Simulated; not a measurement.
# PN (singlet): the correlation ladder at distance N1–P2 = 1.309 Å, 6-31G

Aim: climb from Hartree-Fock through coupled cluster and multireference methods for PN (singlet) at one geometry and basis, and see what each rung misses.

Program: an electronic-structure code, Gaussian basis. Level of theory: 6-31G, core rule «outside noble gas», up to 6 orbitals frozen. These are calculated values, not measurements.

The runs, in order: UHF; CCSD(T) on RHF; BCCD(T) on RHF; CISD; CCSDT(Q) on RHF; CISDTQ; CCSDTQ on RHF; CASSCF and MRCISD+Q, 2 electrons in 2 orbitals; CASSCF and NEVPT2, 2 electrons in 2 orbitals; CASSCF and MRCISD+Q, 10 electrons in 8 orbitals; CASSCF and NEVPT2, 10 electrons in 8 orbitals; Full CI.

29 further runs of the same task are left out: 5 for a known fault of the program, 20 that didn't finish, 4 set aside as unsound or not needed.

**1. What is computed**

The geometry derives from a PBE0/def2-TZVP stationary point (not a proven minimum). One bond is set to the value named and the two fragments are kept rigid.

2 atoms, charge 0, spin multiplicity 1.

Atoms are counted from 1 here; the program's logs count them from 0.

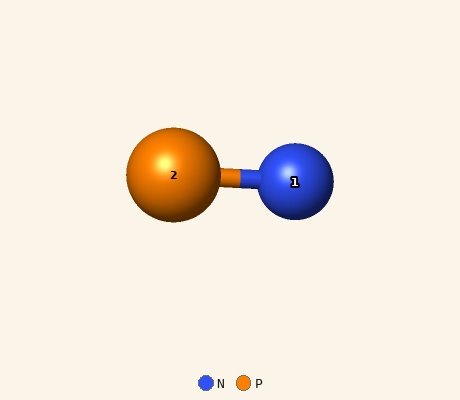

The geometry (nitrogen blue, phosphorus orange); atoms are numbered from 1 in the order of the file.

In the tables R marks a restricted determinant and U an unrestricted one; 'valence' is the active space of 10 electrons in 8 orbitals; 'pair' is the active space of 2 electrons in 2 orbitals; energies count from the table's Hartree-Fock row.

**2. UHF**

in.yaml reads:

```yaml
crystal:
  periodic: [false, false, false]
  atoms:
    - {symbol: N, position_ang: [0.000000, 0.000000, 0.000000]}
    - {symbol: P, position_ang: [0.000000, 0.000000, 1.309000]}
basis:
  gaussian: {orbitals: 6-31G}
magnetization: {spin_polarized: true, initial_magnetization: 0}
hamiltonian: {xc: hf}
output: {orbitals: {seedname: orbitals}}
```

Command:

```bash
dft run in.yaml --threads 1 --pin off --events-out ev --progress --plain --max-ram 2393MiB
```

Output:

```text
Functional definition: HF
  name "HF"
  cite "Fock, Z. Phys. 61, 126 (1930) doi:10.1007/BF01340294"
  parent pbe
  exchange = exact_x
  correlation = 0
273 factors; integrals over basis functions are off by at most 8.2e-5 eV
mean field evaluation 1: about -10744.1698 eV, gradient 2.6e1 eV
mean field evaluation 2: about -10744.2743 eV, gradient 2.6e1 eV
mean field evaluation 4: about -10747.5576 eV, gradient 1.3e0 eV
mean field evaluation 8: about -10747.5859 eV, gradient 5.1e-5 eV
mean field evaluation 16: about -10737.7365 eV, gradient 2.1e1 eV
mean field evaluation 32: about -10747.5325 eV, gradient 5.2e-1 eV
mean field -10747.58592875 eV, -394.9664979062 hartree, gradient 8.9e-6 eV, S^2 0.000000; 0 other end points of the search recorded, 0 dependent functions left out
reference -10747.58592875 eV, -394.9664979062 hartree; 11, 11 occupied and 11, 11 virtual orbitals, 273 factors
Total energy: -10747.58592875 eV, -394.9664979062 hartree
```

It took 0.18 s on 1 thread of Arm Neoverse V1, shared host.

From the report: ⟨S²⟩ of the determinant 0.000 (pure singlet: 0.00).

The unrestricted search falls back on the restricted solution.

**3. CCSD(T) on RHF**

in.yaml reads:

```yaml
crystal:
  periodic: [false, false, false]
  atoms:
    - {symbol: N, position_ang: [0.000000, 0.000000, 0.000000]}
    - {symbol: P, position_ang: [0.000000, 0.000000, 1.309000]}
basis:
  gaussian: {orbitals: 6-31G}
magnetization: {spin_polarized: false}
correlation: {method: ccsd_t, electrons: outside_noble_gas}
```

Same command.

Output:

```text
Functional definition: HF
  name "HF"
  cite "Fock, Z. Phys. 61, 126 (1930) doi:10.1007/BF01340294"
  parent pbe
  exchange = exact_x
  correlation = 0
273 factors; integrals over basis functions are off by at most 8.2e-5 eV
mean field evaluation 1: about -10744.2582 eV, gradient 3.7e1 eV
mean field evaluation 2: about -10744.2667 eV, gradient 3.7e1 eV
mean field evaluation 4: about -10747.5650 eV, gradient 1.8e0 eV
mean field evaluation 8: about -10747.5859 eV, gradient 4.7e-5 eV
mean field evaluation 16: about -10747.5733 eV, gradient 1.1e-1 eV
mean field -10747.58592875 eV, -394.9664979062 hartree, gradient 1.4e-6 eV, S^2 0.000000; 0 other end points of the search recorded, 0 dependent functions left out
6 core orbitals not correlated: weight in the atoms' cores, before any rotation towards them, 1.000 or more for the frozen orbitals, at most 0.000 for the correlated occupied ones
reference -10747.58592875 eV, -394.9664979062 hartree; 5, 5 occupied and 11, 11 virtual orbitals, 273 factors
second order -5.03971616 eV of doubles, -0.00000000 eV of singles
cycle   1  -4.60543022 eV  change    4.3e-1 eV  update   7.8e-2
cycle   2  -4.82601074 eV  change   -2.2e-1 eV  update   2.4e-2
cycle   3  -4.87864162 eV  change   -5.3e-2 eV  update   1.1e-2
cycle   4  -4.89031443 eV  change   -1.2e-2 eV  update   3.3e-3
cycle   5  -4.89253493 eV  change   -2.2e-3 eV  update   8.5e-4
cycle   6  -4.89186513 eV  change    6.7e-4 eV  update   2.1e-4
cycle   7  -4.89200045 eV  change   -1.4e-4 eV  update   4.9e-5
cycle   8  -4.89200627 eV  change   -5.8e-6 eV  update   1.1e-5
perturbative correction -0.15442734 eV, -0.0056751002 hartree
Total energy: -10752.63236237 eV, -395.1519509210 hartree
```

Run time: 0.21 s. Hardware: 1 thread of Arm Neoverse V1, shared host.

From the report: correlation -5.0464 eV; T1 0.013; largest double amplitude 0.11.

**4. BCCD(T) on RHF**

Changes to in.yaml since step 3:

```diff
@@ -8,2 +8,2 @@
 magnetization: {spin_polarized: false}
-correlation: {method: ccsd_t, electrons: outside_noble_gas}
+correlation: {method: bccd_t, electrons: outside_noble_gas}
```

The command is unchanged.

Output:

```text
Functional definition: HF
  name "HF"
  cite "Fock, Z. Phys. 61, 126 (1930) doi:10.1007/BF01340294"
  parent pbe
  exchange = exact_x
  correlation = 0
273 factors; integrals over basis functions are off by at most 8.2e-5 eV
mean field evaluation 1: about -10744.2582 eV, gradient 3.7e1 eV
mean field evaluation 2: about -10744.2667 eV, gradient 3.7e1 eV
mean field evaluation 4: about -10747.5650 eV, gradient 1.8e0 eV
mean field evaluation 8: about -10747.5859 eV, gradient 4.7e-5 eV
mean field evaluation 16: about -10747.5733 eV, gradient 1.1e-1 eV
mean field -10747.58592875 eV, -394.9664979062 hartree, gradient 1.4e-6 eV, S^2 0.000000; 0 other end points of the search recorded, 0 dependent functions left out
6 core orbitals not correlated: weight in the atoms' cores, before any rotation towards them, 1.000 or more for the frozen orbitals, at most 0.000 for the correlated occupied ones
reference -10747.58592875 eV, -394.9664979062 hartree; 5, 5 occupied and 11, 11 virtual orbitals, 273 factors
second order -5.03971616 eV of doubles, -0.00000000 eV of singles
cycle   1  -4.60768351 eV  change    4.3e-1 eV  update   7.8e-2
cycle   2  -4.81512244 eV  change   -2.1e-1 eV  update   2.3e-2
cycle   3  -4.86137734 eV  change   -4.6e-2 eV  update   1.1e-2
cycle   4  -4.87048461 eV  change   -9.1e-3 eV  update   3.5e-3
cycle   5  -4.87379475 eV  change   -3.3e-3 eV  update   1.3e-3
cycle   6  -4.87369532 eV  change    9.9e-5 eV  update   3.1e-4
cycle   7  -4.87356451 eV  change    1.3e-4 eV  update   1.1e-4
cycle   8  -4.87365414 eV  change   -9.0e-5 eV  update   2.6e-5
cycle   9  -4.87364891 eV  change    5.2e-6 eV  update   5.6e-6
perturbative correction -0.17300808 eV, -0.0063579298 hartree
Total energy: -10752.63258574 eV, -395.1519591298 hartree
```

Run time: 0.24 s. Hardware: 1 thread of Arm Neoverse V1, shared host.

From the report: correlation -5.0467 eV; largest double amplitude 0.11.

**5. CISD**

in.yaml reads:

```yaml
crystal:
  periodic: [false, false, false]
  atoms:
    - {symbol: N, position_ang: [0.000000, 0.000000, 0.000000]}
    - {symbol: P, position_ang: [0.000000, 0.000000, 1.309000]}
basis:
  gaussian: {orbitals: 6-31G}
correlation: {active_space: {ras: {orbitals: [5, 0, 11], electrons: 10, max_holes: 2, max_particles: 2}, fixed_orbitals: true}}
```

Launched as before.

Output:

```text
Functional definition: HF
  name "HF"
  cite "Fock, Z. Phys. 61, 126 (1930) doi:10.1007/BF01340294"
  parent pbe
  exchange = exact_x
  correlation = 0
273 factors; integrals over basis functions are off by at most 8.2e-5 eV
mean field evaluation 1: about -10744.2582 eV, gradient 3.7e1 eV
mean field evaluation 2: about -10744.2667 eV, gradient 3.7e1 eV
mean field evaluation 4: about -10747.5650 eV, gradient 1.8e0 eV
mean field evaluation 8: about -10747.5859 eV, gradient 4.7e-5 eV
mean field -10747.58592875 eV, -394.9664979062 hartree, gradient 1.4e-6 eV, S^2 0.000000; 0 other end points of the search recorded, 0 dependent functions left out
reference -10747.58592875 eV, -394.9664979062 hartree; 11, 11 occupied and 11, 11 virtual orbitals, 273 factors
state -10752.13205865 eV, -395.1335650986 hartree
Total energy: -10752.13205865 eV, -395.1335650986 hartree
```

Wall time 0.33 s (1 thread of Arm Neoverse V1, shared host).

From the report: 1,206 determinants.

**6. CCSDT(Q) on RHF**

in.yaml reads:

```yaml
crystal:
  periodic: [false, false, false]
  atoms:
    - {symbol: N, position_ang: [0.000000, 0.000000, 0.000000]}
    - {symbol: P, position_ang: [0.000000, 0.000000, 1.309000]}
basis:
  gaussian: {orbitals: 6-31G}
magnetization: {spin_polarized: false}
correlation: {method: ccsdt_q, electrons: outside_noble_gas}
```

Launched as before.

Output:

```text
Functional definition: HF
  name "HF"
  cite "Fock, Z. Phys. 61, 126 (1930) doi:10.1007/BF01340294"
  parent pbe
  exchange = exact_x
  correlation = 0
460 factors; integrals over basis functions are off by at most 3.6e-8 eV
mean field evaluation 1: about -10744.2582 eV, gradient 3.7e1 eV
mean field evaluation 2: about -10744.2668 eV, gradient 3.7e1 eV
mean field evaluation 4: about -10747.5652 eV, gradient 1.8e0 eV
mean field evaluation 8: about -10747.5861 eV, gradient 4.7e-5 eV
mean field evaluation 16: about -10747.5733 eV, gradient 1.1e-1 eV
mean field -10747.58610052 eV, -394.9665042185 hartree, gradient 1.4e-6 eV, S^2 0.000000; 0 other end points of the search recorded, 0 dependent functions left out
6 core orbitals not correlated: weight in the atoms' cores, before any rotation towards them, 1.000 or more for the frozen orbitals, at most 0.000 for the correlated occupied ones
reference -10747.58610052 eV, -394.9665042185 hartree; 5, 5 occupied and 11, 11 virtual orbitals, 460 factors
second order -5.03974221 eV of doubles, -0.00000000 eV of singles
cycle   1  -4.60543217 eV  change    4.3e-1 eV  update   8.8e-2
cycle   2  -4.91028324 eV  change   -3.0e-1 eV  update   3.6e-2
cycle   3  -5.03974917 eV  change   -1.3e-1 eV  update   1.5e-2
cycle   4  -5.04522759 eV  change   -5.5e-3 eV  update   4.4e-3
cycle   5  -5.04957567 eV  change   -4.3e-3 eV  update   2.3e-3
cycle   6  -5.04873158 eV  change    8.4e-4 eV  update   5.3e-4
cycle   7  -5.04871338 eV  change    1.8e-5 eV  update   1.9e-4
cycle   8  -5.04881285 eV  change   -9.9e-5 eV  update   6.5e-5
cycle   9  -5.04880343 eV  change    9.4e-6 eV  update   2.3e-5
cycle  10  -5.04878059 eV  change    2.3e-5 eV  update   7.3e-6
cycle  11  -5.04878464 eV  change   -4.1e-6 eV  update   2.5e-6
cycle  12  -5.04878203 eV  change    2.6e-6 eV  update   1.1e-6
cycle  13  -5.04878256 eV  change   -5.3e-7 eV  update   3.2e-7
perturbative correction -0.04408200 eV, -0.0016199837 hartree
Total energy: -10752.67896507 eV, -395.1536635389 hartree
```

Wall time 0.69 s (1 thread of Arm Neoverse V1, shared host).

From the report: correlation -5.0929 eV; T1 0.011; largest double amplitude 0.11.

**7. CISDTQ**

in.yaml reads:

```yaml
crystal:
  periodic: [false, false, false]
  atoms:
    - {symbol: N, position_ang: [0.000000, 0.000000, 0.000000]}
    - {symbol: P, position_ang: [0.000000, 0.000000, 1.309000]}
basis:
  gaussian: {orbitals: 6-31G}
correlation: {active_space: {ras: {orbitals: [5, 0, 11], electrons: 10, max_holes: 4, max_particles: 4}, fixed_orbitals: true}}
```

Same command.

Output:

```text
Functional definition: HF
  name "HF"
  cite "Fock, Z. Phys. 61, 126 (1930) doi:10.1007/BF01340294"
  parent pbe
  exchange = exact_x
  correlation = 0
273 factors; integrals over basis functions are off by at most 8.2e-5 eV
mean field evaluation 1: about -10744.2582 eV, gradient 3.7e1 eV
mean field evaluation 2: about -10744.2667 eV, gradient 3.7e1 eV
mean field evaluation 4: about -10747.5650 eV, gradient 1.8e0 eV
mean field evaluation 8: about -10747.5859 eV, gradient 4.7e-5 eV
mean field -10747.58592875 eV, -394.9664979062 hartree, gradient 1.4e-6 eV, S^2 0.000000; 0 other end points of the search recorded, 0 dependent functions left out
reference -10747.58592875 eV, -394.9664979062 hartree; 11, 11 occupied and 11, 11 virtual orbitals, 273 factors
state -10752.64284877 eV, -395.1523362891 hartree
Total energy: -10752.64284877 eV, -395.1523362891 hartree
```

Wall time 1.5 s (1 thread of Arm Neoverse V1, shared host).

From the report: 139,540 determinants.

**8. CCSDTQ on RHF**

in.yaml reads:

```yaml
crystal:
  periodic: [false, false, false]
  atoms:
    - {symbol: N, position_ang: [0.000000, 0.000000, 0.000000]}
    - {symbol: P, position_ang: [0.000000, 0.000000, 1.309000]}
basis:
  gaussian: {orbitals: 6-31G}
magnetization: {spin_polarized: false}
correlation: {method: ccsdtq, electrons: outside_noble_gas}
```

The command is unchanged.

Output:

```text
Functional definition: HF
  name "HF"
  cite "Fock, Z. Phys. 61, 126 (1930) doi:10.1007/BF01340294"
  parent pbe
  exchange = exact_x
  correlation = 0
460 factors; integrals over basis functions are off by at most 3.6e-8 eV
mean field evaluation 1: about -10744.2582 eV, gradient 3.7e1 eV
mean field evaluation 2: about -10744.2668 eV, gradient 3.7e1 eV
mean field evaluation 4: about -10747.5652 eV, gradient 1.8e0 eV
mean field evaluation 8: about -10747.5861 eV, gradient 4.7e-5 eV
mean field evaluation 16: about -10747.5733 eV, gradient 1.1e-1 eV
mean field -10747.58610052 eV, -394.9665042185 hartree, gradient 1.4e-6 eV, S^2 0.000000; 0 other end points of the search recorded, 0 dependent functions left out
6 core orbitals not correlated: weight in the atoms' cores, before any rotation towards them, 1.000 or more for the frozen orbitals, at most 0.000 for the correlated occupied ones
reference -10747.58610052 eV, -394.9665042185 hartree; 5, 5 occupied and 11, 11 virtual orbitals, 460 factors
second order -5.03974221 eV of doubles, -0.00000000 eV of singles
cycle   1  -4.60543034 eV  change    4.3e-1 eV  update   8.9e-2
cycle   2  -4.94868567 eV  change   -3.4e-1 eV  update   4.3e-2
cycle   3  -5.06237091 eV  change   -1.1e-1 eV  update   1.6e-2
cycle   4  -5.07744341 eV  change   -1.5e-2 eV  update   5.6e-3
cycle   5  -5.09032069 eV  change   -1.3e-2 eV  update   2.7e-3
cycle   6  -5.08680693 eV  change    3.5e-3 eV  update   7.9e-4
cycle   7  -5.08602227 eV  change    7.8e-4 eV  update   3.0e-4
cycle   8  -5.08601995 eV  change    2.3e-6 eV  update   1.3e-4
cycle   9  -5.08606758 eV  change   -4.8e-5 eV  update   4.7e-5
cycle  10  -5.08606586 eV  change    1.7e-6 eV  update   1.9e-5
cycle  11  -5.08604876 eV  change    1.7e-5 eV  update   7.2e-6
cycle  12  -5.08605705 eV  change   -8.3e-6 eV  update   2.8e-6
cycle  13  -5.08605389 eV  change    3.2e-6 eV  update   1.1e-6
cycle  14  -5.08605319 eV  change    7.0e-7 eV  update   4.5e-7
Total energy: -10752.67215371 eV, -395.1534132259 hartree
```

Wall time 4.7 s (1 thread of Arm Neoverse V1, shared host).

From the report: correlation -5.0861 eV; T1 0.012; largest double amplitude 0.11.

[end of part 1 of 2]
